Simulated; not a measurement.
## Run report: Ti15ReO32, single-point calculation (part 1 of 3)

- system: Ti15ReO32 (defect cell, 48 atoms in the cell)
- method: DFT PBE, scalar-relativistic, plane waves, PAW, spin-polarised

The structure derives from a Materials Project entry.

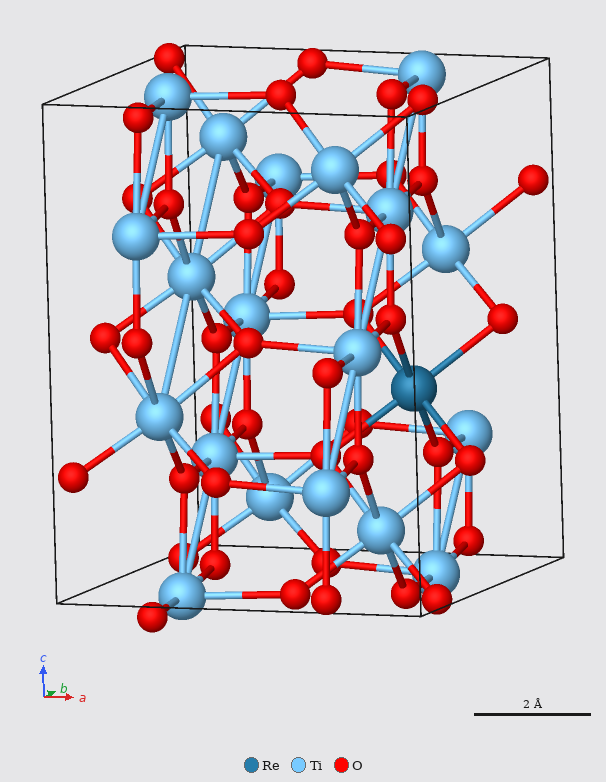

**Figure 1.** The structure (ball-and-stick view of the cell of the calculation, seen slightly off an axis). An atom can appear more than once, as a periodic image.

The input
```yaml
crystal:
  lattice:
    - [0.0, 0.0, 6.574804]
    - [5.94632, -6.574738, 0.0]
    - [5.94632, 6.574738, 0.0]
  atoms:
    - { symbol: Re, position: [0.7504231819, 0.6257444407, 0.3762056639], spin: 1.1 }
    - { symbol: Ti, position: [0.2502075306, 0.6161247241, 0.8686188347] }
    - { symbol: Ti, position: [0.2503991339, 0.1180896513, 0.3666383573] }
    - { symbol: Ti, position: [0.7500474076, 0.1227322283, 0.8732779523] }
    - { symbol: Ti, position: [0.2503581856, 0.867464438, 0.1177395065] }
    - { symbol: Ti, position: [0.7500329831, 0.875421228, 0.6258767931], spin: 0.07 }
    - { symbol: Ti, position: [0.7497667492, 0.3713601304, 0.1219721614] }
    - { symbol: Ti, position: [0.2503390664, 0.3672326976, 0.6179616791] }
    - { symbol: Ti, position: [0.7503456211, -0.0040665353, 0.2416434346], spin: 0.07 }
    - { symbol: Ti, position: [0.2498705072, -0.0077495577, 0.7427247832] }
    - { symbol: Ti, position: [0.2500331092, 0.4924488435, 0.2429461277], spin: 0.08 }
    - { symbol: Ti, position: [0.750194458, 0.4912114332, 0.7464225502], spin: 0.07 }
    - { symbol: Ti, position: [0.2496332383, 0.2424842797, -0.0070191799] }
    - { symbol: Ti, position: [0.7503479297, 0.2408567501, 0.4937034123] }
    - { symbol: Ti, position: [0.750331454, 0.7431434093, -0.0086627393] }
    - { symbol: Ti, position: [0.2501951738, 0.7426284986, 0.4931320022], spin: 0.06 }
    - { symbol: O, position: [0.0543225406, 1.0031496513, 0.2538195657] }
    - { symbol: O, position: [0.555567295, 1.0035988719, 0.7540316353] }
    - { symbol: O, position: [0.5522776407, 0.501410794, 0.2517980915], spin: 0.06 }
    - { symbol: O, position: [0.0543173984, 0.503358032, 0.7535675732] }
    - { symbol: O, position: [0.7503771904, 0.030234207, 0.4772710167] }
    - { symbol: O, position: [0.2501864994, 0.0295043877, 0.9761263395] }
    - { symbol: O, position: [0.2503682047, 0.529889273, 0.4756527696] }
    - { symbol: O, position: [0.750397894, 0.5306931272, 0.9767322944] }
    - { symbol: O, position: [0.0537364487, 0.7530414236, 0.0046704151] }
    - { symbol: O, position: [0.5519653721, 0.7549151735, 0.5053933077], spin: 0.2 }
    - { symbol: O, position: [0.5556969558, 0.252705754, 0.0031324103] }
    - { symbol: O, position: [0.0537440079, 0.2542177102, 0.5035568455] }
    - { symbol: O, position: [0.7503429116, 0.2262911517, 0.2811329348] }
    - { symbol: O, position: [0.2502454971, 0.2256842954, 0.7799830287] }
    - { symbol: O, position: [0.2502908897, 0.7252020135, 0.2803893556] }
    - { symbol: O, position: [0.7503810786, 0.7268470407, 0.780724396] }
    - { symbol: O, position: [0.2503605131, 0.2780727138, 0.2245153262] }
    - { symbol: O, position: [0.7503683305, 0.2796253509, 0.7256553079] }
    - { symbol: O, position: [0.7505248462, 0.7813811042, 0.2305797617], spin: 0.2 }
    - { symbol: O, position: [0.2503018695, 0.7805049658, 0.7271254997] }
    - { symbol: O, position: [0.2503188298, 0.4740684694, 0.0285403373] }
    - { symbol: O, position: [0.7503059595, 0.4800925197, 0.5318137809], spin: 0.2 }
    - { symbol: O, position: [0.7503788246, 0.9752211887, 0.0300391341] }
    - { symbol: O, position: [0.2503499712, 0.9766514695, 0.5309464881] }
    - { symbol: O, position: [0.9486607341, 0.7549659037, 0.5054582242], spin: 0.2 }
    - { symbol: O, position: [0.447054368, 0.7531316052, 1.004723748] }
    - { symbol: O, position: [0.44703396, 0.2541791971, 0.5035281126] }
    - { symbol: O, position: [0.944921613, 0.2527005531, 1.003195697] }
    - { symbol: O, position: [0.9485412805, 0.5013904474, 0.2518587131], spin: 0.06 }
    - { symbol: O, position: [0.4464327334, 0.5033479583, 0.7536217564] }
    - { symbol: O, position: [0.4464661867, 0.0031279013, 0.2537705335] }
    - { symbol: O, position: [0.9450153394, 0.003653712, 0.7540588489] }
magnetization:
  spin_polarized: true
basis:
  ecutwfc: 420
  fft_grid_basis: typed
kpoints:
  mp_grid: { grid: [2, 2, 2] }
hamiltonian:
  xc: pbe
  pseudopotentials: { kind: paw }
scf:
  occupations: { method: gaussian, width: 0.05 }
output:
  forces: true
  stress: false
  eigenvalues: true
  bader: true
  write_density: true
  volumetric_format: npy
  populations: true
```

Hardware: 4 threads of Intel Xeon @ 2.50GHz (Skylake/Cascade Lake), 189 GiB of memory available, shared host.

Launch command:
```bash
dft run input.yaml --threads 4 --pin off --max-ram 10240MiB --backend cpu --events-out ev --progress --plain --runs-dir out
```

The program's output
```
Engine: dft, x86_64-unknown-linux-gnu
Pseudopotentials: kind: paw
Pseudopotential: Re, paw, valence charge 15, recommended cutoff 420 eV (normal), Re.paw
Pseudopotential: Ti, paw, valence charge 12, recommended cutoff 420 eV (normal), Ti.paw
Pseudopotential: O, paw, valence charge 6, recommended cutoff 420 eV (normal), O.paw
Functional definition: PBE
  parameter kappa = 0.804
  parameter beta = 0.06672455060314922
  exchange = pbe_x(kappa = kappa, mu = beta*pi^2/3)
  correlation = pbe_c(beta = beta)
Crystal: 48 atoms, lattice volume = 514.090 Å³
Basis set: ecut = 420 eV, 10071 PW (Γ), exchange–correlation on 90×120×120 points (8 copies of the dense FFT grid, shifted against one another)
Bands: 243, of which v1, the nominal top of the filled ones, is band 194 counted from 1 (193 counted from 0)
Symmetry: 1 space group operations
Space group: P1 (ITA 1), of the structure as read, at distance tolerance 8.0e-5 Å
Magnetic group: BNS 1.1 (UNI 1), of the structure as read, at distance tolerance 8.0e-5 Å
k-points: 8
Non-local potential: Re, projectors of the file, l = 0: 3, l = 1: 2, l = 2: 2, l = 3: 1
Non-local potential: Ti, projectors of the file, l = 0: 3, l = 1: 2, l = 2: 3, l = 3: 1
Non-local potential: O, projectors of the file, l = 0: 2, l = 1: 2, l = 2: 1
PAW form: soft (Blöchl's): semilocal exchange-correlation on the pseudo side does not see the compensation charge
PAW one-centre angular grid: Re, 590 points (default); XC on 64 Gauss nodes
PAW one-centre angular grid: Ti, 590 points (default); XC on 64 Gauss nodes
PAW one-centre angular grid: O, 110 points (default); XC on 64 Gauss nodes
Initial density: superposition of atomic densities (chi_scale 0.1, normalization cell, long waves kept (reshape's long-wave potential 0.01 eV rms))
Starting moments: Σ|m| = 2.37 μB on 12 of 48 sites
Initial wavefunctions: pseudopotential atomic-orbital guess
Functional: x = pbe(κ = 0.804, μ = 0.2195149727645171), c = pbe(β = 0.06672455060314922)
SCF iter   1: F=—  HF=-66576.644616 eV  |F-HF|=—  |Δ(HF+E_count)|=         —  Δρ=3.60e-2 (↑3.60e-2 ↓3.20e-2)  dr2=3.91e1  dr2_m=2.19e-1  M=0.829 μB ∫|m|=0.976 μB  β_m=0.30  ethr=3.10e-3  ⟨swp⟩=4.9  Hψ=12744  notcnv=0  defer=10
Mixer restart at iter 1: flushing history
preconditioner: auto → Kerker (q_TF=auto, 2.602 Å⁻¹)  [metal: Δε(μ)=0.009 eV  Ē_g=9.628 eV  σ=0.050 eV  W_gap=0.10  n_scr=156 (ndim 8)  ℏωp=26.4 eV  f_vac=0.000  D(μ)=29.27/eV (n_scr^D=298)]
spin=Collinear: Kerker preconditioning applied to the charge; magnetization (m = ρ↑ − ρ↓) channel mixes plain (no charge-response kernel on spin).
SCF iter   2: F=—  HF=-66574.054834 eV  |F-HF|=—  |Δ(HF+E_count)|=    2.59e0  Δρ=2.27e-2 (↑2.27e-2 ↓2.14e-2)  dr2=1.55e1  dr2_m=9.52e-2  M=1.121 μB ∫|m|=1.220 μB  β_m=0.51  ethr=3.10e-3  ⟨swp⟩=2.0  Hψ=4684  notcnv=0  defer=535
SCF iter   3: F=—  HF=-66579.701787 eV  |F-HF|=—  |Δ(HF+E_count)|=    5.65e0  Δρ=1.38e-2 (↑1.38e-2 ↓1.22e-2)  dr2=2.39e0  dr2_m=2.38e-1  M=2.362 μB ∫|m|=2.441 μB  β_m=0.67  ethr=3.10e-3  ⟨swp⟩=2.0  Hψ=5681  notcnv=0  defer=552
SCF iter   4: F=—  HF=-66581.324515 eV  |F-HF|=—  |Δ(HF+E_count)|=    1.62e0  Δρ=9.23e-3 (↑9.23e-3 ↓7.49e-3)  dr2=8.98e-1  dr2_m=1.33e-1  M=2.913 μB ∫|m|=3.007 μB  β_m=0.83  ethr=6.18e-4  ⟨swp⟩=2.0  Hψ=7072  notcnv=0  defer=655
SCF iter   5: F=—  HF=-66581.466806 eV  |F-HF|=—  |Δ(HF+E_count)|=   1.42e-1  Δρ=4.22e-3 (↑4.22e-3 ↓4.08e-3)  dr2=3.91e-1  dr2_m=2.21e-3  M=2.999 μB ∫|m|=3.148 μB  β_m=0.79  ethr=2.32e-4  ⟨swp⟩=2.2  Hψ=7001  notcnv=0  defer=655
SCF iter   6: F=—  HF=-66581.440261 eV  |F-HF|=—  |Δ(HF+E_count)|=   2.65e-2  Δρ=1.88e-3 (↑1.88e-3 ↓1.83e-3)  dr2=6.36e-2  dr2_m=3.19e-3  M=2.999 μB ∫|m|=3.162 μB  β_m=0.79  ethr=1.01e-4  ⟨swp⟩=2.1  Hψ=6228  notcnv=0  defer=650
SCF iter   7: F=—  HF=-66581.448482 eV  |F-HF|=—  |Δ(HF+E_count)|=   8.22e-3  Δρ=1.23e-3 (↑1.23e-3 ↓8.86e-4)  dr2=2.28e-2  dr2_m=1.46e-3  M=2.998 μB ∫|m|=3.164 μB  β_m=0.86  ethr=1.64e-5  ⟨swp⟩=2.0  Hψ=6204  notcnv=0  defer=655
SCF iter   8: F=—  HF=-66581.455589 eV  |F-HF|=—  |Δ(HF+E_count)|=   7.11e-3  Δρ=7.01e-4 (↑7.01e-4 ↓6.83e-4)  dr2=9.25e-3  dr2_m=1.46e-4  M=2.997 μB ∫|m|=3.165 μB  β_m=0.78  ethr=5.90e-6  ⟨swp⟩=2.2  Hψ=6898  notcnv=0  defer=652
SCF iter   9: F=—  HF=-66581.455270 eV  |F-HF|=—  |Δ(HF+E_count)|=   3.19e-4  Δρ=2.53e-4 (↑2.53e-4 ↓2.34e-4)  dr2=1.49e-3  dr2_m=1.39e-5  M=2.996 μB ∫|m|=3.165 μB  β_m=0.78  ethr=2.39e-6  ⟨swp⟩=2.0  Hψ=6599  notcnv=0  defer=655
SCF iter  10: F=—  HF=-66581.455686 eV  |F-HF|=—  |Δ(HF+E_count)|=   4.16e-4  Δρ=1.44e-4 (↑1.44e-4 ↓1.20e-4)  dr2=3.99e-4  dr2_m=8.33e-6  M=2.997 μB ∫|m|=3.165 μB  β_m=0.81  ethr=3.84e-7  ⟨swp⟩=2.0  Hψ=5883  notcnv=0  defer=655
SCF iter  11: F=—  HF=-66581.455771 eV  |F-HF|=—  |Δ(HF+E_count)|=   8.47e-5  Δρ=7.26e-5 (↑7.26e-5 ↓6.06e-5)  dr2=1.37e-4  dr2_m=2.53e-6  M=2.997 μB ∫|m|=3.164 μB  β_m=0.87  ethr=1.03e-7  ⟨swp⟩=2.0  Hψ=6163  notcnv=0  defer=654
SCF iter  12: F=—  HF=-66581.455786 eV  |F-HF|=—  |Δ(HF+E_count)|=   1.48e-5  Δρ=4.35e-5 (↑4.35e-5 ↓3.91e-5)  dr2=4.72e-5  dr2_m=2.45e-7  M=2.996 μB ∫|m|=3.164 μB  β_m=0.78  ethr=3.53e-8  ⟨swp⟩=2.0  Hψ=6722  notcnv=0  defer=654
SCF iter  13: F=—  HF=-66581.452805 eV  |F-HF|=—  |Δ(HF+E_count)|=   2.98e-3  Δρ=2.50e-5 (↑2.50e-5 ↓2.25e-5)  dr2=1.51e-5  dr2_m=8.13e-8  M=2.996 μB ∫|m|=3.164 μB  β_m=0.89  ethr=1.22e-8  ⟨swp⟩=2.0  Hψ=6922  notcnv=0  defer=654
SCF iter  14: F=—  HF=-66581.452808 eV  |F-HF|=—  |Δ(HF+E_count)|=   2.46e-6  Δρ=1.27e-5 (↑1.26e-5 ↓1.27e-5)  dr2=8.37e-6  dr2_m=4.22e-9  M=2.996 μB ∫|m|=3.164 μB  β_m=0.94  ethr=3.91e-9  ⟨swp⟩=2.0  Hψ=6679  notcnv=0  defer=654
SCF iter  15: F=—  HF=-66581.452808 eV  |F-HF|=—  |Δ(HF+E_count)|=   3.26e-7  Δρ=1.26e-5 (↑1.26e-5 ↓1.12e-5)  dr2=4.34e-6  dr2_m=2.27e-8  M=2.996 μB ∫|m|=3.164 μB  β_m=0.81  ethr=2.16e-9  ⟨swp⟩=2.0  Hψ=5458  notcnv=0  defer=654
SCF iter  16: F=—  HF=-66581.452807 eV  |F-HF|=—  |Δ(HF+E_count)|=   3.39e-7  Δρ=6.70e-6 (↑6.70e-6 ↓6.06e-6)  dr2=1.32e-6  dr2_m=5.40e-9  M=2.996 μB ∫|m|=3.164 μB  β_m=0.90  ethr=1.12e-9  ⟨swp⟩=2.0  Hψ=5238  notcnv=0  defer=654
SCF iter  17: F=—  HF=-66581.452807 eV  |F-HF|=—  |Δ(HF+E_count)|=   1.24e-7  Δρ=4.65e-6 (↑4.65e-6 ↓4.57e-6)  dr2=6.84e-7  dr2_m=1.80e-9  M=2.996 μB ∫|m|=3.164 μB  β_m=0.78  ethr=3.42e-10  ⟨swp⟩=2.0  Hψ=6211  notcnv=0  defer=654
SCF iter  18: F=—  HF=-66581.452807 eV  |F-HF|=—  |Δ(HF+E_count)|=   6.26e-8  Δρ=3.21e-6 (↑3.21e-6 ↓2.11e-6)  dr2=1.71e-7  dr2_m=5.14e-9  M=2.996 μB ∫|m|=3.164 μB  β_m=0.71  ethr=1.77e-10  ⟨swp⟩=2.0  Hψ=5676  notcnv=0  defer=654
SCF iter  19: F=-66581.452807 eV  HF=-66581.452807 eV  |F-HF|=1.09e-8  |Δ(HF+E_count)|=   2.05e-8  Δρ=1.33e-6 (↑1.33e-6 ↓1.10e-6)  dr2=2.93e-8  dr2_m=9.82e-10  M=2.996 μB ∫|m|=3.164 μB  ethr=2.58e-11  ⟨swp⟩=9.1  Hψ=15741  notcnv=0
SCF 1 converged in 19 iterations: F = -66581.452807 eV  dr2 = 2.93e-8
  greatest PAW one-centre occupation: 1.000 electrons in one spin orbital (limit 2), on the Re atom at site 0 (counted from 0), in its partial waves of l = 1
```

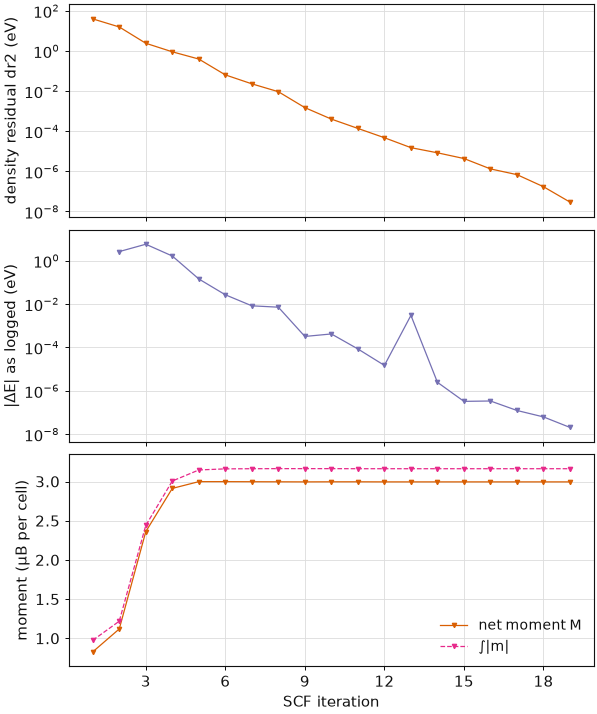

**Figure 2.** Convergence of the self-consistent field: density residual dr2, size of the energy change and magnetic moment against the SCF iteration. The residual falls at every step. The net moment goes from 0.8 to 3.0 μB per cell.

```
SCF converged after 19 iterations
Magnetization: 2.9964 μB (194.9982 up, 192.0018 down)
Absolute magnetization: 3.1727 μB (∫|ρ↑−ρ↓|, with the PAW one-centre terms)
Spin contamination: 0.0120 ħ² per cell (⟨S²⟩ above its minimum at these occupations)
```
